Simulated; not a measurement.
**Single-point calculation, with input and output: Al6N5 (charge +3)**

System: Al6N5 (defect cell, 11 atoms in the cell, total charge +3).
Method: DFT PBEsol, scalar-relativistic, plane waves, PAW, PAW set soft_1, no spin polarisation.

The structure derives from a Materials Project entry. Figures and captions count atoms from 1; the log counts them from 0 in places.

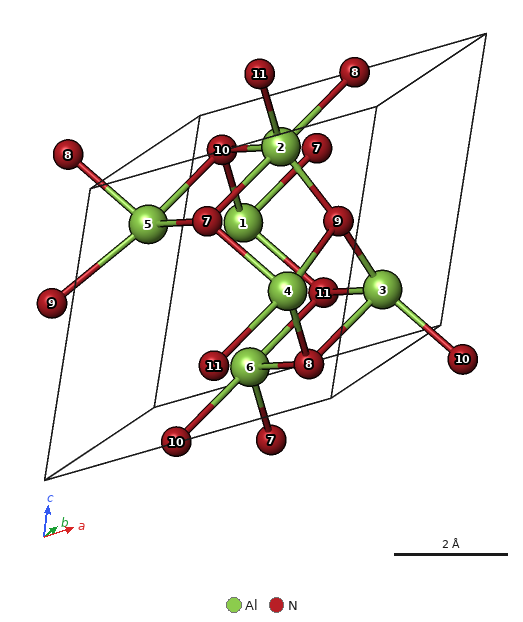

Figure 1. The structure (ball-and-stick view of the cell of the calculation, seen slightly off an axis; bonded neighbours outside the cell are drawn too; atoms are numbered from 1 in the order of the input).

## Input file
```yaml
crystal:
  lattice:
    - [-3.3014697842, 0.0, 4.1398709024]
    - [1.6507348921, -2.859156703, 4.1398709024]
    - [1.6507348921, 2.859156703, 4.1398709024]
  atoms:
    - { symbol: Al, position: [0.25, 0.9166666667, 0.5833333333] }
    - { symbol: Al, position: [0.5833333333, 0.25, 0.9166666667] }
    - { symbol: Al, position: [0.9166666667, 0.5833333333, 0.25] }
    - { symbol: Al, position: [0.75, 0.0833333333, 0.4166666667] }
    - { symbol: Al, position: [0.0833333333, 0.4166666667, 0.75] }
    - { symbol: Al, position: [0.4166666667, 0.75, 0.0833333333] }
    - { symbol: "N", position: [0.4166666667, 0.0833333333, 0.75] }
    - { symbol: "N", position: [0.75, 0.4166666667, 0.0833333333] }
    - { symbol: "N", position: [0.7996611982, 0.3514025755, 0.5755318868] }
    - { symbol: "N", position: [0.25, 0.5833333333, 0.9166666667] }
    - { symbol: "N", position: [0.5833333333, 0.9166666667, 0.25] }
total_charge: 3
basis:
  ecutwfc: 420
kpoints:
  mp_grid: { grid: [6, 6, 6] }
hamiltonian:
  xc: pbesol
  pseudopotentials: { kind: paw, paw: { folder: soft_1 } }
scf:
  occupations: { method: gaussian, width: 0.05 }
output:
  forces: true
  stress: true
  eigenvalues: true
  write_density: true
  write_potential: true
  elf: true
  volumetric_format: npy
```

Hardware: 4 threads of Arm Neoverse N1, 98 GiB of memory available, shared host.

Launched with:
```bash
dft run input.yaml --threads 4 --pin off --max-ram 8192MiB --backend cpu --events-out ev --progress --plain --runs-dir out
```

## The program's output
```
Warning: [file] the record states the generating functional pbe (its physics header spells it `PBE`), which answers neither for hamiltonian.xc's functional nor for the pbesol family's — results may be inconsistent (PPs are generated against a specific XC)
Warning: [file] the record states the generating functional pbe (its physics header spells it `PBE`), which answers neither for hamiltonian.xc's functional nor for the pbesol family's — results may be inconsistent (PPs are generated against a specific XC)
Engine: dft, aarch64-unknown-linux-gnu
Pseudopotentials: kind: paw
Pseudopotential: Al, paw, valence charge 3, recommended cutoff 420 eV (normal), [file]
Pseudopotential: N, paw, valence charge 5, recommended cutoff 420 eV (normal), [file]
Functional definition: PBEsol
  exchange = pbesol_x
  correlation = pbesol_c
Crystal: 11 atoms, lattice volume = 117.234 Å³
Basis set: ecut = 420 eV, 2275 PW (Γ), exchange–correlation on 72×72×72 points (8 copies of the dense FFT grid, shifted against one another)
Bands: 31, of which v1, the nominal top of the filled ones, is band 20 counted from 1 (19 counted from 0)
Symmetry: 1 space group operations
Space group: P1 (ITA 1), of the structure as read, at distance tolerance 4.9e-5 Å
k-points: 112 of 216 (time reversal used)
Non-local potential: Al, projectors of the file, l = 0: 2, l = 1: 2, l = 2: 1
Non-local potential: N, projectors of the file, l = 0: 2, l = 1: 2, l = 2: 1
PAW form: soft (Blöchl's): semilocal exchange-correlation on the pseudo side does not see the compensation charge
PAW frozen core: Al, regenerated for the run's functional, and the local potential with it (the file was generated under x = pbe(κ = 0.804, μ = 0.2195149727645171), c = pbe(β = 0.06672455060314922))
PAW frozen core: N, regenerated for the run's functional, and the local potential with it (the file was generated under x = pbe(κ = 0.804, μ = 0.2195149727645171), c = pbe(β = 0.06672455060314922))
PAW one-centre angular grid: Al, 110 points (default); XC on 64 Gauss nodes
PAW one-centre angular grid: N, 110 points (default); XC on 64 Gauss nodes
Initial density: superposition of atomic densities (chi_scale 0.1, normalization cell, long waves kept (reshape's long-wave potential 0.06 eV rms))
Initial wavefunctions: pseudopotential atomic-orbital guess
Functional: x = pbesol(κ = 0.804, μ = 0.12345679012345678), c = pbesol(β = 0.046)
SCF iter   1: F=—  HF=-5097.513560 eV  |F-HF|=—  |Δ(HF+E_count)|=         —  Δρ=2.17e-1  dr2=8.03e1  ethr=3.10e-3  ⟨swp⟩=6.6  Hψ=17575  notcnv=0  defer=123
preconditioner: auto → Resta (q_TF=auto, 2.281 Å⁻¹)  ε∞=3.3  [insulator: Δε(μ)=2.746 eV  Ē_g=14.435 eV  σ=0.050 eV  W_gap=1.00  n_scr=20 (ndim 8)  ℏωp=21.7 eV  f_vac=0.000  D(μ)=0.00/eV (n_scr^D=0)  ε∞_Penn≈3.3]
SCF iter   2: F=—  HF=-5075.710111 eV  |F-HF|=—  |Δ(HF+E_count)|=    2.18e1  Δρ=7.17e-2  dr2=3.48e0  ethr=3.10e-3  ⟨swp⟩=4.0  Hψ=10175  notcnv=0  defer=617
preconditioner: auto → Kerker (q_TF=auto, 2.281 Å⁻¹)  [metal: Δε(μ)=0.001 eV  Ē_g=11.739 eV  σ=0.050 eV  W_gap=0.01  n_scr=20 (ndim 8)  ℏωp=21.7 eV  f_vac=0.000  D(μ)=1.87/eV (n_scr^D=14)]
SCF iter   3: F=—  HF=-5075.018511 eV  |F-HF|=—  |Δ(HF+E_count)|=   6.92e-1  Δρ=3.33e-2  dr2=1.22e0  ethr=3.10e-3  ⟨swp⟩=2.9  Hψ=7019  notcnv=0  defer=580
SCF iter   4: F=—  HF=-5074.741854 eV  |F-HF|=—  |Δ(HF+E_count)|=   2.77e-1  Δρ=1.81e-2  dr2=5.02e-1  ethr=3.06e-3  ⟨swp⟩=3.1  Hψ=5077  notcnv=0  defer=580
SCF iter   5: F=—  HF=-5074.699066 eV  |F-HF|=—  |Δ(HF+E_count)|=   4.28e-2  Δρ=7.68e-3  dr2=1.15e-1  ethr=1.26e-3  ⟨swp⟩=1.1  Hψ=3916  notcnv=0  defer=571
SCF iter   6: F=—  HF=-5074.687090 eV  |F-HF|=—  |Δ(HF+E_count)|=   1.20e-2  Δρ=2.25e-3  dr2=9.26e-3  ethr=2.89e-4  ⟨swp⟩=2.0  Hψ=3550  notcnv=0  defer=572
SCF iter   7: F=—  HF=-5074.686131 eV  |F-HF|=—  |Δ(HF+E_count)|=   9.59e-4  Δρ=5.86e-4  dr2=5.72e-4  ethr=2.31e-5  ⟨swp⟩=1.3  Hψ=3595  notcnv=0  defer=570
SCF iter   8: F=—  HF=-5074.686081 eV  |F-HF|=—  |Δ(HF+E_count)|=   5.01e-5  Δρ=2.10e-4  dr2=1.01e-4  ethr=1.43e-6  ⟨swp⟩=1.0  Hψ=2904  notcnv=0  defer=570
SCF iter   9: F=—  HF=-5074.686068 eV  |F-HF|=—  |Δ(HF+E_count)|=   1.33e-5  Δρ=2.77e-5  dr2=1.71e-6  ethr=2.53e-7  ⟨swp⟩=1.2  Hψ=2997  notcnv=0  defer=570
SCF iter  10: F=—  HF=-5074.686055 eV  |F-HF|=—  |Δ(HF+E_count)|=   1.31e-5  Δρ=6.49e-6  dr2=6.40e-8  ethr=2.50e-10  ⟨swp⟩=16.1  Hψ=30215  notcnv=0
SCF iter  11: F=-5074.686055 eV  HF=-5074.686055 eV  |F-HF|=1.43e-9  |Δ(HF+E_count)|=   5.11e-9  Δρ=1.53e-6  dr2=4.19e-9  ethr=1.60e-10  ⟨swp⟩=5.0  Hψ=16764  notcnv=0
SCF 1 converged in 11 iterations: F = -5074.686055 eV  dr2 = 4.19e-9
  greatest PAW one-centre occupation: 0.821 electrons in one spin orbital (limit 2), on the N atom at site 8 (counted from 0), in its partial waves of l = 0
```

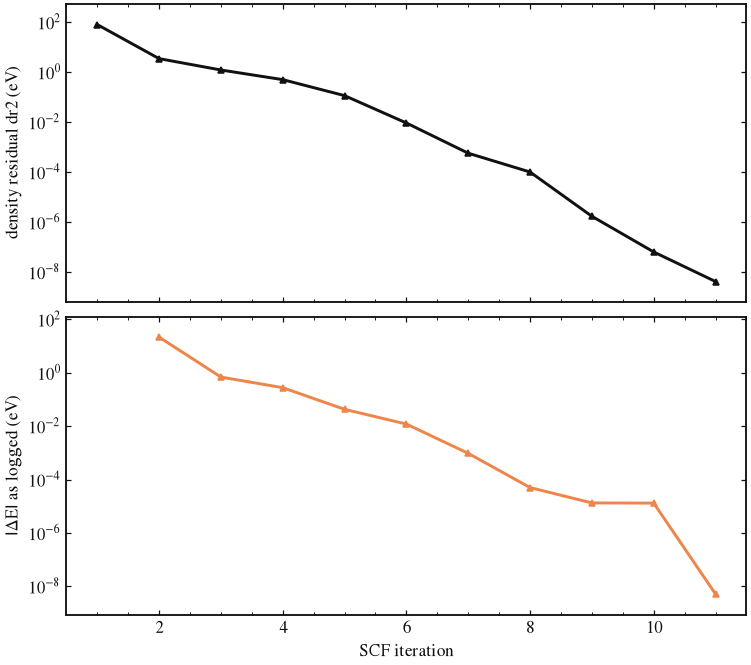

Figure 2. Convergence of the self-consistent field: density residual dr2 and size of the energy change against the SCF iteration. The residual falls at every step.

```
SCF converged after 11 iterations
Free energy (F): -5074.686055 eV
Harris-Foulkes:  -5074.686055 eV  (|F-HF|=1.43e-9)
Internal energy: -5074.681672 eV  (E = F + TS)
E sigma→0 (E₀):  -5074.683863 eV
Entropy (-TS):   -0.004382 eV (-0.398 meV/atom)
Fermi energy:    7.504813 eV
--- Per-component energies (eV) ---
  E_band       = 71.360074
  E_kinetic    = 759.338988
  E_local      = -1182.614220  (includes V_loc(G=0)·N_el)
  E_nonlocal   = 227.808465
  E_hartree    = 454.710263
  E_xc         = -497.841664
  E_vxc        = -523.800465  (∫ρ·V_xc dr)
  E_paw        = -3353.377366  (= ΣΔE_a)
  E_vpaw       = -118.796941  (= ΣTr[D̂ρ^β])
  E_aug_tail   = 0.004151  (compensation charges beyond the density's cutoff)
  E_ewald      = -1482.965618
  E_core_change = 0.255328  (= ΣΔE_core)
  E_smearing   = -0.004382  (= −TS)
  E_closure    = -0.000000  (closes the sum)
  E_deformation_potential = 52.265890  (in the stress; not in F)
  Σ components = -5074.686055   (vs F -5074.686055, Δ=0.00e0)
--- Forces (eV/Å), atoms counted from 1 ---
  atom   1  Al    -0.38592449     0.14185460     2.49416484
  atom   2  Al     3.13058008     2.78880564     0.08301971
  atom   3  Al    -0.66012969    -3.94570419    -2.28276824
  atom   4  Al     1.98984183    -1.08417689    -0.63699386
  atom   5  Al     0.48585051     1.57105246     0.48293473
  atom   6  Al    -1.68943189    -0.98665491     0.05959251
  atom   7  N      0.71434134    -0.11619234    -1.08328962
  atom   8  N     -0.38236628     0.07066707    -0.53982757
  atom   9  N     -5.12116071     1.89416558     1.38887659
  atom  10  N      1.55558324    -0.26531899     0.16234436
  atom  11  N      0.36279387    -0.06849988    -0.12805415
  max |Σ_I F_I| component: 2.22e-5 eV/Å
--- Stress (GPa, compression-positive) ---
       27.479904       9.320758       3.008274
        9.320750      39.484923      -1.968461
        3.008280      -1.968461      22.273020
  P = ⅓ Tr σ = 29.7459 GPa (297.459 kbar)
--- Band table (eV; the first three rows and the last of 112) ---
  k-point 0: bands = ["-8.0914", "-5.8776", "-5.7422", "-5.4672", "-4.8747", "1.4742", "1.8219", "2.1983", "2.2556", "2.8189", "3.1939", "3.2923", "4.5378", "4.8970", "5.0860", "5.5546", "6.2848", "6.9851", "7.1764", "7.3950", "8.0478", "10.6722", "11.6538", "12.1261", "13.3921", "13.6687", "14.4676", "15.7215", "16.3988", "16.8675", "16.9980"]
  k-point 1: bands = ["-7.9765", "-6.0376", "-5.8017", "-5.4408", "-4.9166", "1.5690", "1.9113", "2.0586", "2.3958", "2.8132", "3.0915", "3.7747", "4.4817", "4.6736", "5.1807", "6.0432", "6.1779", "6.6130", "7.0521", "7.4831", "7.8262", "10.6474", "11.3499", "12.2286", "13.3740", "13.6795", "14.9421", "15.8049", "16.0643", "16.5722", "16.9517"]
  k-point 2: bands = ["-7.6483", "-6.5217", "-5.8365", "-5.3863", "-5.0074", "1.6772", "1.8138", "2.1223", "2.6126", "2.8809", "3.6300", "3.9200", "4.5556", "4.7912", "5.2590", "5.5549", "6.2397", "6.4649", "6.8220", "7.4071", "7.7476", "10.5423", "11.1326", "12.4080", "13.0135", "13.7197", "15.2516", "15.5523", "15.9628", "16.4645", "16.7819"]
  k-point 111: bands = ["-7.1276", "-6.4523", "-5.8829", "-5.8311", "-5.5679", "1.4805", "2.2246", "2.5144", "3.0082", "3.2252", "3.6132", "3.8637", "5.0364", "5.3662", "5.5608", "5.7108", "5.7517", "5.8648", "6.1413", "6.5469", "8.3378", "10.4762", "11.3060", "11.4960", "13.7376", "13.9362", "15.0080", "15.7966", "16.0516", "16.5498", "16.8365"]
```

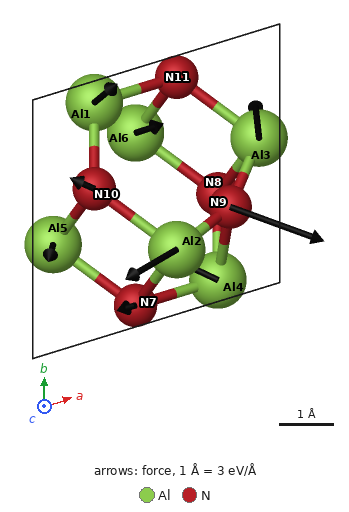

Figure 3. Forces on the atoms as black arrows (ball-and-stick view of the cell of the calculation, along the c axis; atoms are numbered from 1 in the order of the input); the smallest are left out. The largest act on N9 (5.63 eV/Å); Al3 (4.61 eV/Å); Al2 (4.19 eV/Å); Al1 (2.53 eV/Å), among others. The geometry is not a stationary point of this energy.

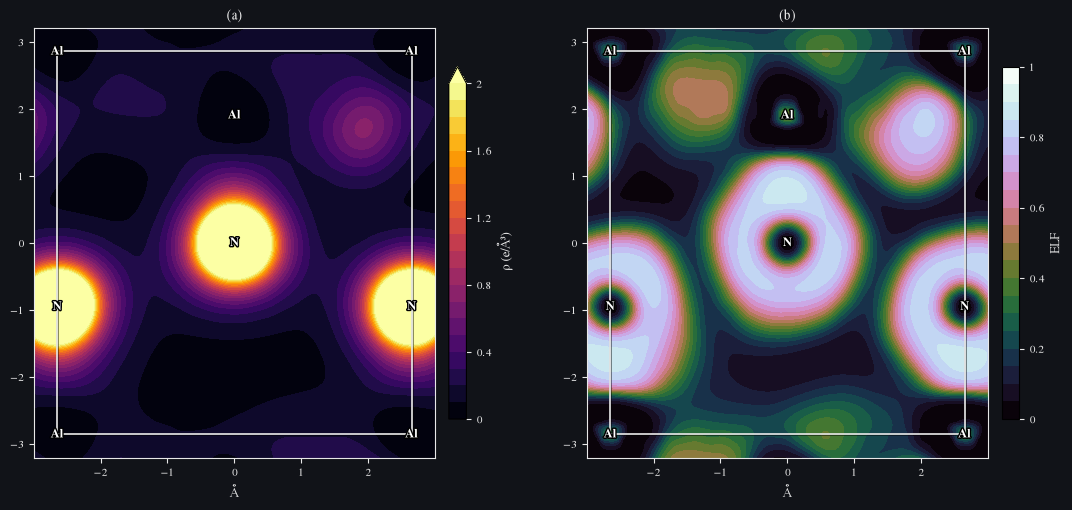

Figure 4. (a) valence charge density (pseudo); (b) electron localisation function on the (101) plane of the calculation cell. The section cuts through Al and N sites. Al–N (1.91 Å): ρ at the midpoint is about 0.63 e/Å³; the ELF peaks at about 0.90 between the atoms, which marks a shared but strongly polarised pair. Away from the nuclei the density in this plane falls to 0.05 e/Å³ at its lowest. Core electrons are frozen (PAW), so the fields are smoothed inside the atomic spheres.

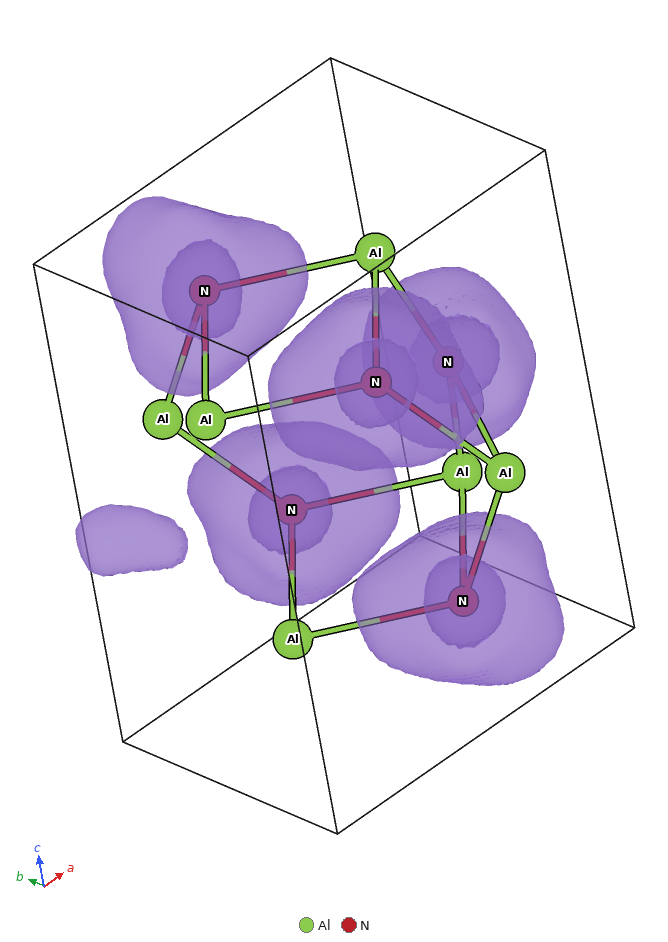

Figure 5. Isosurface of the ELF at 0.7 (purple), seen slightly off an axis. Only the valence region is drawn (cores and ρ < 0.01 e/Å³ removed). Sticks mark near contacts. The outline is the calculation cell. Values along the shortest contacts: Al–N (1.69 Å): the ELF peaks at about 0.90 between the atoms (a shared but strongly polarised pair).

## Summary

```json
{"quantity": "outcome", "value": "converged"}
{"quantity": "electrons treated", "value": "40"}
{"quantity": "free energy", "value": "−5074.6861 eV"}
{"quantity": "Fermi energy", "value": "7.505 eV"}
{"quantity": "gap on the k-point mesh", "value": "none (metallic)"}
{"quantity": "pressure", "value": "29.75 GPa"}
{"quantity": "largest force (length of the vector)", "value": "5.634 eV/Å"}
{"quantity": "wall time", "value": "31 s (CPU time 2 min)"}
{"quantity": "peak memory", "value": "0.6 GiB"}
```

## Notes

Warnings of the run: the PAW datasets were made with another functional.
